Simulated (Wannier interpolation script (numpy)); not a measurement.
# Spin Hall conductivity of ZrIr by two programs

ZrIr (space group Pm3̄m, No. 221), with a = 3.318 Å. The same cell went through two programs with PBE and spin–orbit coupling: the unnamed code with norm-conserving potentials and a cutoff of 740 eV, Quantum ESPRESSO with norm-conserving potentials and 789 eV. Both sets of Wannier functions (4 × 4 × 4 k-points) were summed by one script, so the plot compares the states and their Wannier functions, not the sum. Here σ^z_xy means spin along z carried along x by a field along y, in units of (ħ/e) S/cm; papers that use ħ/2e print twice the number.

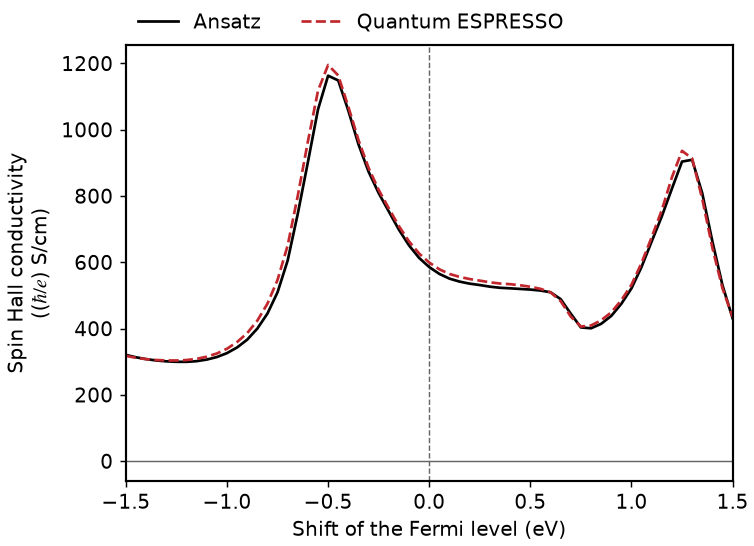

At the Fermi level the spin Hall conductivity σ^z_xy is 586 with the unnamed code and 599 (ħ/e) S/cm with Quantum ESPRESSO. Over the range shown the curves lie at most 62 (ħ/e) S/cm apart, at −0.60 eV, or 5 % of the largest value. This is the intrinsic part alone; skew scattering and side jump are left out. Whether ZrIr has this structure at room temperature isn't tested here.

Unless a measurement is named, the values are calculated.

Measured cost of this study's runs, whether or not they are used above (PBE, spin-orbit, ZrIr, 2 atoms), on shared hosts:

| program | run | k-mesh | cutoff | hardware | wall time |
| --- | --- | --- | --- | --- | --- |
| Wannier interpolation script | sums over meshes up to 76×76×76 | 4×4×4 | 740 eV | 2 threads of Arm Neoverse V1 | 59 s |
| Quantum ESPRESSO's pw.x | SCF | 6×6×6 | 789.1 eV | 2 MPI ranks of Arm Neoverse V1 | 28 s |
| Quantum ESPRESSO's pw.x | states at fixed density | 4×4×4 | 789.1 eV | 2 MPI ranks of Arm Neoverse V1 | 3 min |
| Wannier interpolation script | sums over meshes up to 76×76×76 | 4×4×4 | 789.1 eV | 2 threads of Arm Neoverse V1 | 51 s |

Each time is that of one step. Some steps read the files of earlier runs, which need not all be listed here.
